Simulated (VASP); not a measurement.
# Bands of AgCl along high-symmetry lines, by element

AgCl (space group Fm3̄m, No. 225); a = 5.545 Å. An LDA+U calculation by VASP (a plane-wave cutoff of 350 eV and 6 × 6 × 6 k-points). The size of the dots shows how much of each state lies on each element, as shares of the weight projected on atoms.

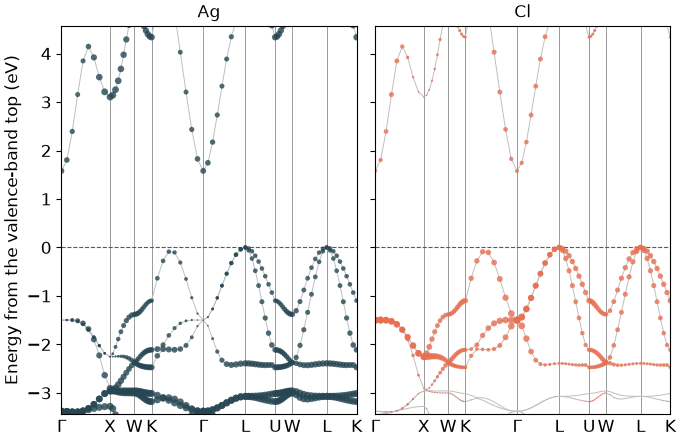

At the valence-band top, at L, 60 % of the weight lies on Cl and 40 % on Ag. At the conduction-band bottom, at Γ, 68 % of the weight lies on Ag and 32 % on Cl. Along this path the valence-band top lies at L and the conduction-band bottom at Γ. That makes an indirect gap of 1.58 eV. Vertical transitions start at 3.08 eV, at Γ. The run leaves out spin–orbit coupling, which splits some of these bands by up to a few tenths of an eV.

Run time: 6.8 s on 4 MPI ranks of Intel Xeon Platinum 8375C at 2.90GHz (Ice Lake), shared host (VASP, SCF and bands, LDA+U, AgCl, 2 atoms, k-mesh 6×6×6, cutoff 350 eV).
